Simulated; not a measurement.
CdAsPd5. A set of calculations on one system.

Space group P4/mmm; the calculation finds a residual pressure of about −4 GPa at this fixed cell. The cell comes from a database of computed structures, not from a measurement.

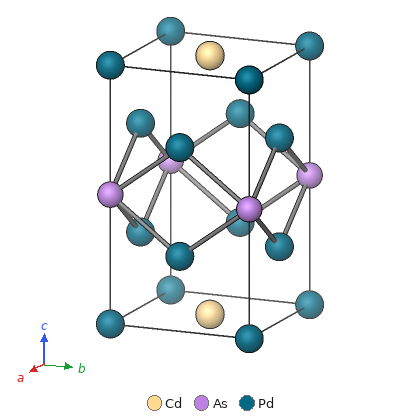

The conventional cell.

Input file:

```
crystal:
  lattice:
    - [4.0084077, 0.0, 0.0]
    - [0.0, 4.0084077, 0.0]
    - [0.0, 0.0, 7.06352198]
  atoms:
    - { symbol: Cd, position: [0.5, 0.5, 0.0] }
    - { symbol: As, position: [0.0, 0.0, 0.5] }
    - { symbol: Pd, position: [0.0, 0.5, 0.2898376] }
    - { symbol: Pd, position: [0.0, 0.5, 0.7101624] }
    - { symbol: Pd, position: [0.5, 0.0, 0.2898376] }
    - { symbol: Pd, position: [0.5, 0.0, 0.7101624] }
    - { symbol: Pd, position: [0.0, 0.0, 0.0] }
basis:
  ecutwfc: 420
  fft_grid_basis: typed
kpoints:
  mp_grid: { grid: [8, 8, 6] }
hamiltonian:
  xc: pbesol
  pseudopotentials: { kind: paw }
scf:
  occupations: { method: gaussian, width: 0.05 }
output:
  forces: true
  stress: true
  eigenvalues: true
  bader: true
  write_density: true
  volumetric_format: npy
  elf: true
```

Run with:

```sh
dft run input.yaml --threads 2 --pin off --max-ram 4096MiB --backend cpu --events-out ev --progress --plain --runs-dir out
```

The picture shows the conventional cell (a = 4.01 Å, b = 4.01 Å, c = 7.06 Å, α = 90.00°, β = 90.00°, γ = 90.00°).

These are results of an electronic-structure code, DFT PBEsol, scalar-relativistic, plane waves, PAW, not measurements.

Core electrons are frozen (PAW), so the maps are meaningful between the atoms, not at the nuclei.

Part 1: Bonding charge

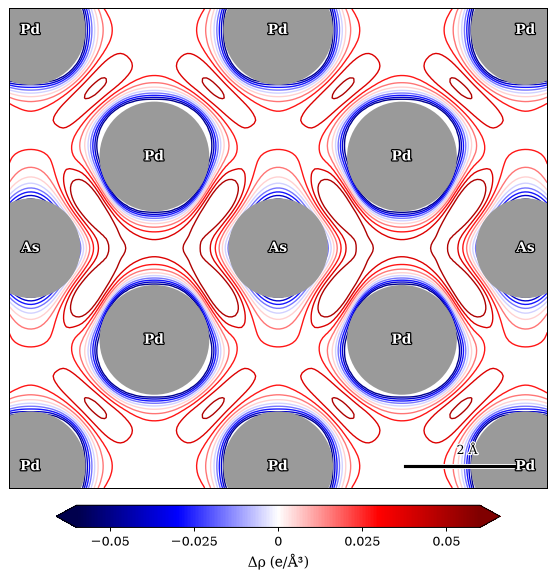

*Density of the crystal less the sum of free-atom densities: a map on the (100) plane of the conventional cell, with grey discs over the atomic cores. Cores are masked to 0.9 Å (Cd), 0.8 Å (As) and 0.9 Å (Pd).*

> Where does charge go when the atoms form this crystal?

As–Pd (2.49 Å): Δρ is +0.07 e/Å³ at the midpoint. Cd–Pd (2.83 Å): Δρ is +0.03 e/Å³ at the midpoint (this contact isn't in the plane drawn). Pd–Pd (2.83 Å): Δρ is +0.05 e/Å³ at the midpoint. Over the whole cell, outside the masked cores, the largest gain, 0.07 e/Å³, lies 1.2 Å from an arsenic nucleus and 1.3 Å from a palladium one, and the largest loss lies at the edge of the masked core of Pd. In all about 0.33 e an atom is rearranged against the free atoms. Bader charges: Cd +0.48, As +0.28 and Pd −0.22 to −0.14 e.

Part 2: States by energy

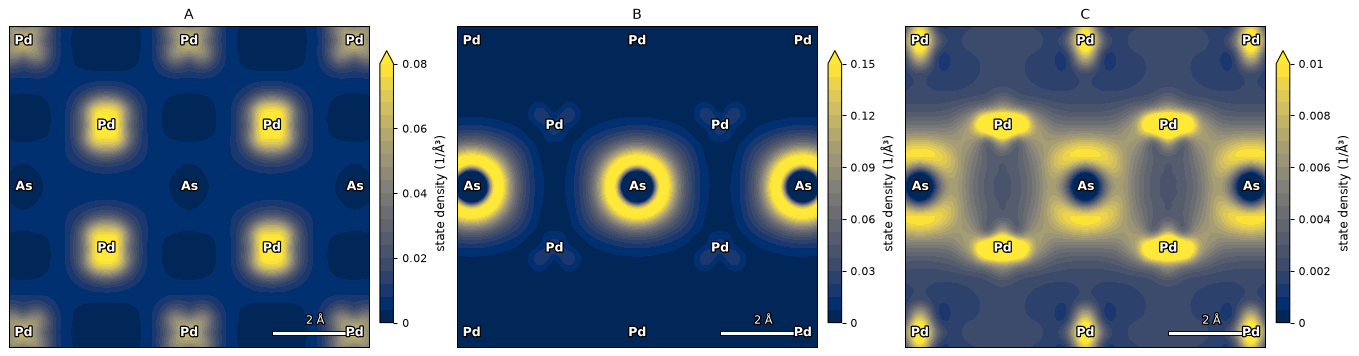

CdAsPd5: densities of the states in three energy windows, on the (010) plane of the conventional cell.

> The windows, about the Fermi level, are −12.5 to −11.7 eV, −8.2 to −5.4 eV and −5.4 to −2.7 eV. Which panel shows which?

Panel A: −5.4 to −2.7 eV, the middle third of the occupied valence band, mainly Pd 4d (90 %).
Panel B: −12.5 to −11.7 eV, a separate group of bands, mainly As 4s (85 %) and Pd 4d (15 %).
Panel C: −8.2 to −5.4 eV, the lower third of the occupied valence band, mainly Cd 4d (70 %), As 4p (10 %) and Pd 4d (10 %).
The characters are Löwdin shares on a minimal set of atomic orbitals.

Part 3: Change of volume

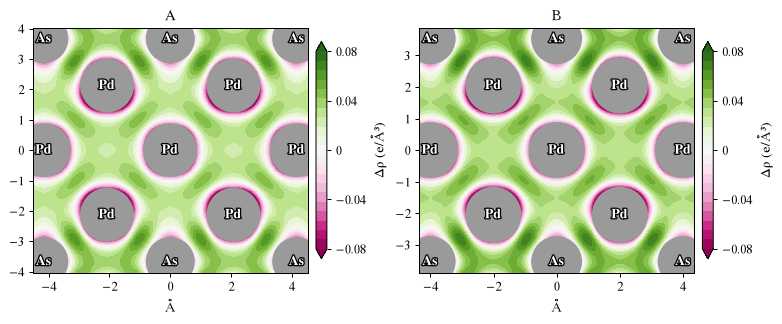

CdAsPd5: deformation density on the (010) plane of the conventional cell at two volumes, with the same fractional coordinates and one colour scale. Grey discs cover the cores.

> How do the two volumes compare, and how does the bonding charge respond?

A is the larger cell: A has 112 % of the volume of B.
- From B to A, As–Pd goes from 2.49 to 2.59 Å, and Δρ at its midpoint from +0.07 to +0.06 e/Å³.
- From B to A, Pd–Pd goes from 2.83 to 2.94 Å, and Δρ at its midpoint from +0.052 to +0.046 e/Å³.
- The pressure is −4 GPa in B and −16 GPa in A.
- Bader charges in B: Cd +0.48, As +0.28 and Pd −0.22 to −0.14 e; in A: Cd +0.48, As +0.19 and Pd −0.21 to −0.12 e.
- The rearranged charge is 0.33 e an atom in B and 0.33 e in A.

Part 4: Putting it together

Charge passes from Cd (Pauling electronegativity 1.69, the largest loss an atom) to Pd (2.20, the largest gain), the direction that the scale predicts. The two pressures give a mean stiffness −ΔP/Δln V of about 104 GPa over this range, with the atoms held at their fractional positions.

Run times: 44 s (base cell), 24 s (state densities) and 42 s (scaled cell), on 2 threads of Intel(R) Xeon(R) Processor @ 2.70GHz, on a shared host.
